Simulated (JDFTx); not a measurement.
Solvation calculation of Mo (part 1 of 2)

System: Mo (slab, 5 atoms in the cell).
Method: Kohn-Sham DFT of a periodic cell, revPBE, PseudoDojo-SR-PBE-0.5-standard, no spin polarisation (JDFTx 1.7.0 (patched build)).

The structure derives from an entry of the Crystallography Open Database.

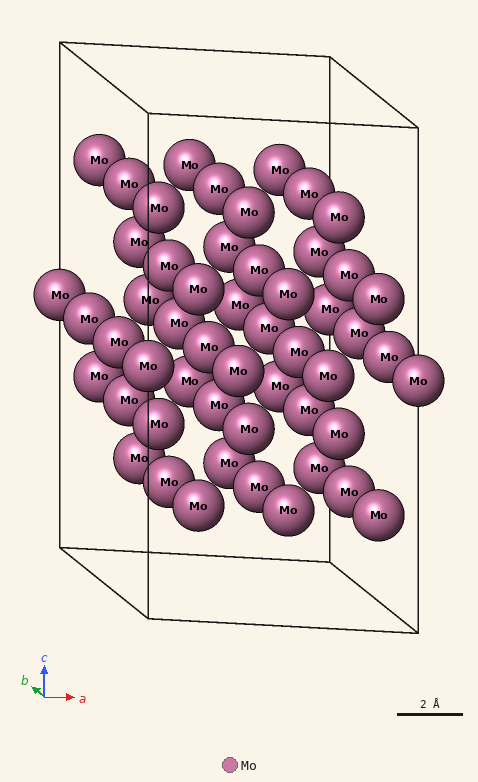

The input geometry (spheres-only view of the 3 × 3 repeat of the cell, with the vacuum cut short, seen slightly off an axis). An atom can appear more than once, as a periodic image.

**Results in brief**

```tsv
quantity	value
outcome	converged
electrons treated	70
free energy	−9309.5550 eV
Fermi energy	−4.640 eV
gap on the k-point mesh	none (metallic)
largest force (length of the vector)	0.107 eV/Å
hardware	1 thread of Intel Xeon (Granite Rapids), 16 GiB of memory available, shared host
wall time	97 s
peak memory	0.29 GiB
```

**Remarks**

The settings depart from the standard set-up of this series, which can bear on the numbers. Notes on the run: WARNING: the last solve of the electrons (or of bands or displaced states from it) ended unconverged. Points of doubt noted for this run: coarse mesh; forces on coarse density grid.

**The input**
```
lattice \
    5.3850397740    -2.6925198870     0.0000000000 \
    0.0000000000     4.6635812446     0.0000000000 \
    0.0000000000     0.0000000000    45.9333581238
coords-type Lattice
ion Mo     0.6666666667     0.3333333333     0.3085545345 0
ion Mo     0.3333333333     0.6666666667     0.4042772673 0
ion Mo     0.0000000000     0.0000000000     0.5000000000 1
ion Mo     0.6666666667     0.3333333333     0.5957227327 1
ion Mo     0.3333333333     0.6666666667     0.6914454655 1

ion-species pseudo/Mo.upf
elec-cutoff 36
elec-ex-corr gga-x-pbe-r gga-c-pbe
kpoint-folding 4 4 1
elec-smearing Fermi 0.0018374661
elec-n-bands 45
electronic-SCF nIterations 100 energyDiffThreshold 1e-08
electronic-minimize nIterations 30 energyDiffThreshold 1e-7
coulomb-interaction Slab 001
coulomb-truncation-embed 0.000000 0.000000 0.500000
fluid LinearPCM
pcm-variant CANDLE
fluid-solvent CH3CN
fluid-cation Na+ 0.5
fluid-anion F- 0.5
initial-state vacuum.$VAR
converge-empty-states yes
forces-output-coords Cartesian

dump-name neutral.$VAR
dump End Ecomponents EigStats BandEigs Kpoints Forces State
```

Launch command:
```bash
jdftx -c 1 -i neutral.in -o neutral.out
```

**What the program printed**
```
*************** JDFTx 1.7.0 (patched build) ***************

Input parsed successfully to the following command list (including defaults):
[... the input with its defaults ...]

---------- Setting up symmetries ----------

Found 24 point-group symmetries of the bravais lattice
Found 6 space-group symmetries with basis
Applied RMS atom displacement 2.78082e-10 bohrs to make symmetries exact.

---------- Initializing the Grid ----------
R =
[      5.38504     -2.69252            0  ]
[            0      4.66358            0  ]
[            0            0      45.9334  ]
unit cell volume = 1153.55
G =
[    1.16679   0.673644         -0  ]
[          0    1.34729          0  ]
[          0         -0   0.136789  ]
Minimum fftbox size, Smin = [  32  32  252  ]
Chosen fftbox size, S = [  32  32  252  ]

---------- Exchange Correlation functional ----------
Initialized LibXC exchange functional 'Revised PBE from Zhang & Yang'
Initialized LibXC correlation functional 'Perdew, Burke & Ernzerhof'

---------- Setting up pseudopotentials ----------
Width of ionic core gaussian charges (only for fluid interactions / plotting) set to 0.296192

Reading pseudopotential file 'pseudo/Mo.upf':
  'Mo' pseudopotential, 'PBE' functional
  Generated using ONCVPSP code by D. R. Hamann
  14 valence electrons, 4 orbitals, 6 projectors, 1001 radial grid points, with lMax = 2
    4S    l: 0   occupation:  2.0   eigenvalue: -2.364714
    4P    l: 1   occupation:  6.0   eigenvalue: -1.414320
    4D    l: 2   occupation:  5.0   eigenvalue: -0.137921
    5S    l: 0   occupation:  1.0   eigenvalue: -0.150182
  Core radius for overlap checks: 1.35 bohrs.

Initialized 1 species with 5 total atoms.

Folded 1 k-points by 4x4x1 to 16 k-points.

---------- Setting up k-points, bands, fillings ----------
Adding inversion symmetry to k-mesh for non-inversion-symmetric unit cell.
Reduced to 4 k-points under symmetry.
Computing the number of bands and number of electrons
Reading initial fillings from 'vacuum.fillings'.
nElectrons:  70.000000   nBands: 45   nStates: 4

----- Setting up reduced wavefunction bases (one per k-point) -----
average nbasis = 11882.188 , ideal nbasis = 11901.026

---------- Setting up coulomb interaction ----------
Fluid mode embedding: using embedded box, but periodic Coulomb kernel.
(Fluid response is responsible for (approximate) separation between periodic images.)
Setting up double-sized grid for truncated Coulomb potentials:
R =
[      5.38504     -2.69252            0  ]
[            0      4.66358            0  ]
[            0            0      91.8667  ]
unit cell volume = 2307.1
G =
[    1.16679   0.673644         -0  ]
[          0    1.34729          0  ]
[          0         -0  0.0683946  ]
Chosen fftbox size, S = [  32  32  504  ]
Integer grid location selected as the embedding center:
   Grid: [  0  0  126  ]
   Lattice: [  0  0  0.5  ]
   Cartesian: [  0  0  22.9667  ]
Constructing Wigner-Seitz cell: 8 faces (6 quadrilaterals, 2 hexagons)
Range-separation parameter for embedded mesh potentials due to point charges: 0.538609 bohrs.

Initializing DFT-D2 calculator for fluid / solvation:
	Mo:  C6:  427.91 Eh-a0^6  R0: 3.097 a0

---------- Setting up ewald sum ----------
Optimum gaussian width for ewald sums = 4.031227 bohr.
Real space sum over 2205 unit cells with max indices [  10  10  2  ]
Reciprocal space sum over 5913 terms with max indices [  4  4  36  ]

---------- Allocating electronic variables ----------
Reading eigenvalues from 'vacuum.eigenvals'.
Initializing wave functions:  reading from 'vacuum.wfns'
----- createFluidSolver() ----- (Fluid-side solver setup)
   Initializing fluid molecule 'CH3CN'
     Initializing site 'center'
       Hard sphere radius: 2.11649 bohrs
       Positions in reference frame:
         [ +0.000000 +0.000000 +0.000000 ]
     Initializing site 'C1'
       Electron density: cuspless exponential with width 0.44 and norm 4.7128
       Charge density: gaussian nuclear width 0.535422 with net site charge 0.7128
       Polarizability: cuspless exponential with width 0.35 and norm 4.49
       Positions in reference frame:
         [ +0.000000 +0.000000 -2.450975 ]
     Initializing site 'C2'
       Electron density: cuspless exponential with width 0.39 and norm 3.4832
       Charge density: gaussian nuclear width 0.535422 with net site charge -0.5168
       Polarizability: cuspless exponential with width 0.39 and norm 7.18
       Positions in reference frame:
         [ +0.000000 +0.000000 +0.311805 ]
     Initializing site 'H'
       Electron density: cuspless exponential with width 0.28 and norm 0.7659
       Charge density: gaussian nuclear width 0.377945 with net site charge -0.2341
       Polarizability: cuspless exponential with width 0.37 and norm 4.33
       Positions in reference frame:
         [ +0.000000 +1.947047 -3.168120 ]
         [ +1.686192 -0.973524 -3.168120 ]
         [ -1.686192 -0.973524 -3.168120 ]
     Initializing site 'N'
       Electron density: cuspless exponential with width 0.37 and norm 5.5063
       Charge density: gaussian nuclear width 0.488179 with net site charge 0.5063
       Polarizability: cuspless exponential with width 0.35 and norm 5.85
       Positions in reference frame:
         [ +0.000000 +0.000000 +2.505777 ]
     Net charge: 0   dipole magnitude: 1.58545
     Initializing spherical shell mfKernel with radius 4.00622 Bohr
     deltaS corrections:
       site 'center': 0
       site 'C1': -3.23112
       site 'C2': -30.1398
       site 'H': -9.23538
       site 'N': -3.91197
   Initializing fluid molecule 'Na+'
     Initializing site 'Na'
       Electron density: proportional to exp(-r/0.19682)*erfc((r-0.71491)/0.41314) with norm 8.1383
       Charge density: gaussian nuclear width 0.365347 with net site charge -1
       Hard sphere radius: 1.86327 bohrs
       Positions in reference frame:
         [ +0.000000 +0.000000 +0.000000 ]
     Net charge: -1   dipole magnitude: 0
     Initializing gaussian mfKernel with width: 1.55004 Bohr
     deltaS corrections:
       site 'Na': -22.3555
   Initializing fluid molecule 'F-'
     Initializing site 'F'
       Electron density: proportional to exp(-r/0.38886)*erfc((r-0)/0.438782) with norm 8
       Charge density: gaussian nuclear width 0.374796 with net site charge 1
       Hard sphere radius: 2.39995 bohrs
       Positions in reference frame:
         [ +0.000000 +0.000000 +0.000000 ]
     Net charge: 1   dipole magnitude: 0
     Initializing gaussian mfKernel with width: 1.59012 Bohr
     deltaS corrections:
       site 'F': -9.04335

Correction to mu due to finite nuclear width = -0.0167247
   Cavity determined by nc: 0.00142 and sigma: 0.707107
   Nonlocal vdW cavity from gaussian model electron density with norm = 16 and sigma = 1.50589 bohr
   Charge asymmetry in cavity with sensitivity pCavity = -31 e-bohr/Eh
   Electrostatic cavity expanded by eta = 3.15 bohrs
   Weighted density cavitation model constrained by Nbulk: 0.001709 bohr^-3, Pvap: 11.7584 kPa, Rvdw: 4.00622 bohr and sigmaBulk: 1.88e-05 Eh/bohr^2 at T: 298 K.
   Weighted density dispersion model using vdW pair potentials with single solvent site with sqrtC6eff: 2.21 SI.
```
